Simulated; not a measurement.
**Rb3TlF6: densities and their changes**

Space group Fm-3m. The cell comes from a database of computed structures, not from a measurement.

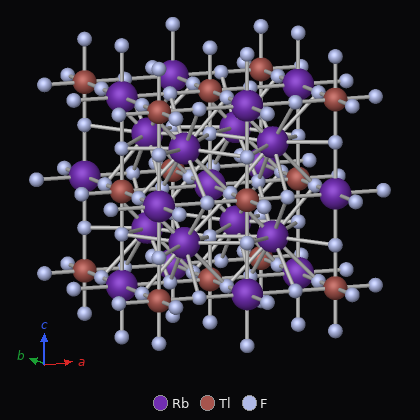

The conventional cell.

The calculation's input:

```
crystal:
  lattice:
    - [0.0, 4.75025951, 4.75025951]
    - [4.75025951, 0.0, 4.75025951]
    - [4.75025951, 4.75025951, 0.0]
  atoms:
    - { symbol: Rb, position: [0.75, 0.75, 0.75] }
    - { symbol: Rb, position: [0.25, 0.25, 0.25] }
    - { symbol: Rb, position: [0.5, 0.5, 0.5] }
    - { symbol: Tl, position: [0.0, 0.0, 0.0] }
    - { symbol: F, position: [0.77259982, 0.22740018, 0.22740018] }
    - { symbol: F, position: [0.22740018, 0.22740018, 0.77259982] }
    - { symbol: F, position: [0.22740018, 0.77259982, 0.77259982] }
    - { symbol: F, position: [0.22740018, 0.77259982, 0.22740018] }
    - { symbol: F, position: [0.77259982, 0.22740018, 0.77259982] }
    - { symbol: F, position: [0.77259982, 0.77259982, 0.22740018] }
basis:
  ecutwfc: 500
  fft_grid_basis: typed
kpoints:
  mp_grid: { grid: [6, 6, 6] }
hamiltonian:
  xc: r2scan
scf:
  occupations: { method: gaussian, width: 0.05 }
output:
  forces: true
  stress: true
  eigenvalues: true
  bader: true
  write_density: true
  volumetric_format: npy
  elf: true
```

Launched as:

```sh
dft run input.yaml --threads 2 --pin off --max-ram 4096MiB --backend cpu --events-out ev --progress --plain --runs-dir out
```

The picture shows the conventional cell (a = 9.50 Å, b = 9.50 Å, c = 9.50 Å, α = 90.00°, β = 90.00°, γ = 90.00°).

Theory: DFT r2SCAN, scalar-relativistic, plane waves, PAW.

Core electrons are frozen (PAW), so the maps are meaningful between the atoms, not at the nuclei.

Part 1: Bonding charge

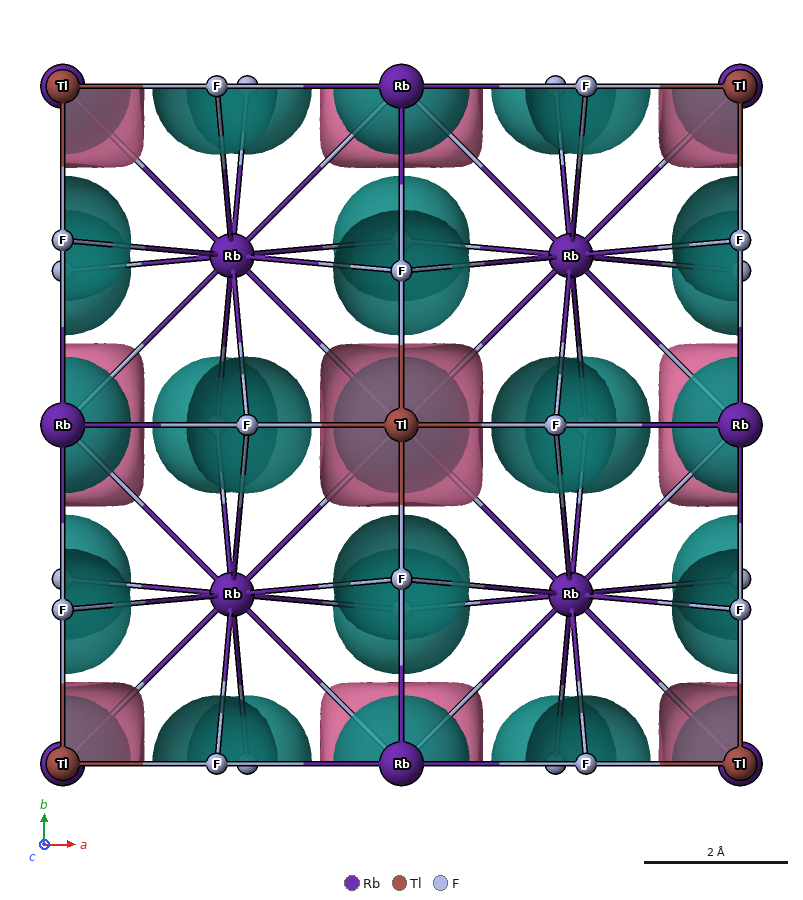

*Bonding charge density, ρ(crystal) − Σ ρ(neutral atoms): teal surfaces at +0.04 and pink ones at −0.04 e/Å³, in the conventional cell seen along the c axis (the regions close to the nuclei are left out). Cores are masked to 1.0 Å (Rb), 0.9 Å (Tl) and 0.6 Å (F).*

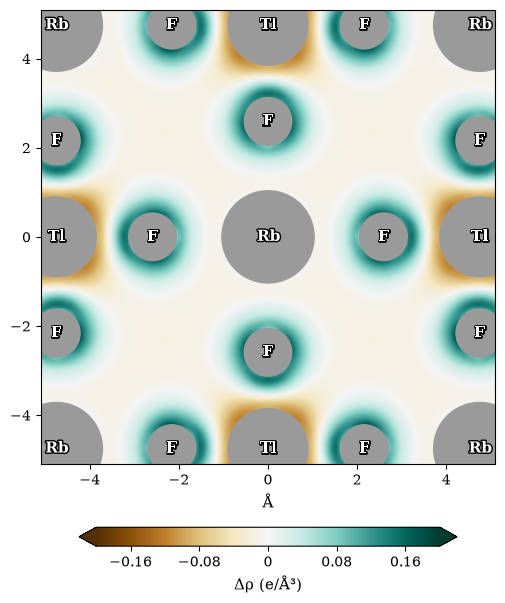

Second picture: a map on the (100) plane of the conventional cell, with grey discs over the atomic cores.

Q: Describe the bonding charge.

A: F–Tl (2.16 Å): Δρ is −0.04 e/Å³ at the midpoint (close to a masked core, so read it with care).
F–Rb (2.59 Å): Δρ is −0.007 e/Å³ at the midpoint, so little or no bond charge builds up halfway.
Over the whole cell, outside the masked cores, the largest gain lies at the edge of the masked core of F, and the largest loss lies at the edge of the masked core of Tl.
The rearranged charge, half the integral of |Δρ|, is about 0.26 e an atom.
Bader charges: Rb +0.92, Tl +1.90 and F −0.78 e.

Part 2: One group of states

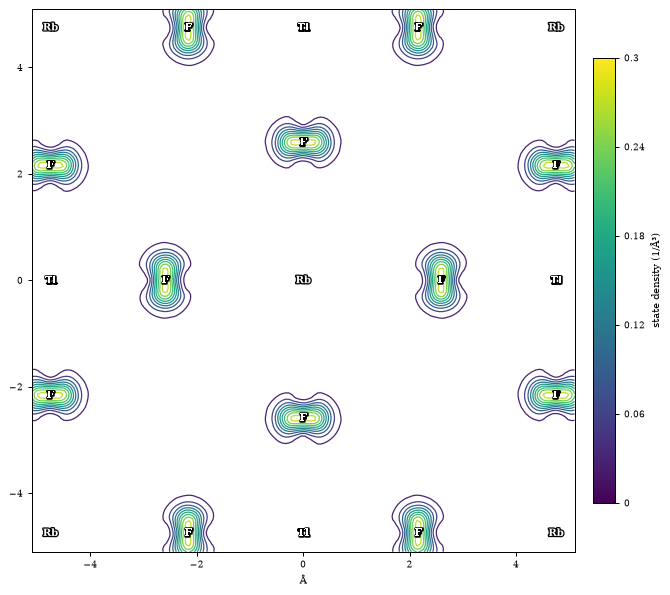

*Density of the Kohn–Sham states from −1.5 to −0.7 eV about the valence-band maximum (a separate group of bands), scaled to one electron a cell: a map on the (100) plane of the conventional cell.*

Q: Which atoms and orbitals make up these states?

A: Löwdin projections on the PAW files' atomic orbitals give F 2p (over 95 %).
In space (atomic cells sized by Bader volumes) the density divides as F over 95 %, Rb little and Tl little.
It nearly vanishes midway along the shortest F–Rb contact.
The group holds 24 electrons when full, in the cell of the calculation (10 atoms).
Little of the density lies between the atoms' surroundings.

Part 3: Doping

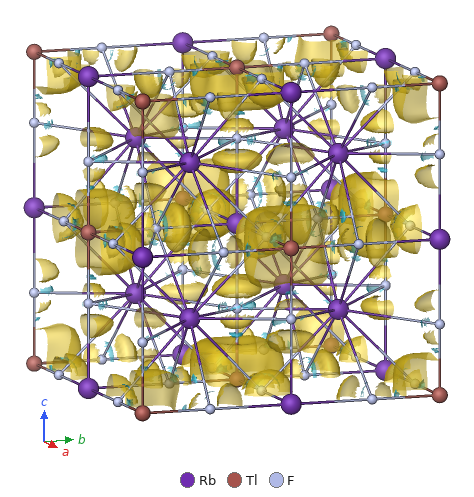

Where the extra electron sits when 0.25 electron is added to the 10-atom cell of the calculation (uniform compensating background, atoms fixed); the change of density for each carrier, counted positive where the carrier is: yellow surfaces at +0.01 and cyan ones at −0.01 1/Å³, in the conventional cell seen slightly off an axis (the regions close to the nuclei are left out). Cores are masked to 1.0 Å (Rb), 0.9 Å (Tl) and 0.6 Å (F).

Q: On which atoms does the carrier sit?

A: Summed over atomic cells sized by the Bader volumes, the added electron divides as F about 60 %, Rb about 25 % and Tl about 15 %; the most favoured element is Tl, which fills less than 10 % of the volume. Over the whole cell, outside the cores, it is densest at the edge of the masked core of Tl. Screening moves a further 0.1 e the other way for each carrier. These are shares of the net change, screening included; the states that take the carrier can be more concentrated.

Part 4: Putting it together

The electron favours Tl (15 % of it on under 10 % of the volume), in line with the bottom of the conduction band, which is mainly Tl 6s. A carrier enters the states at the band edge, and screening then spreads part of it over the cell.

Run times: 57 s (base cell), 13 s (state densities) and 65 s (electron), on 2 threads of AMD EPYC 7R43 64-Core Processor (Zen 3), with other jobs on the host.
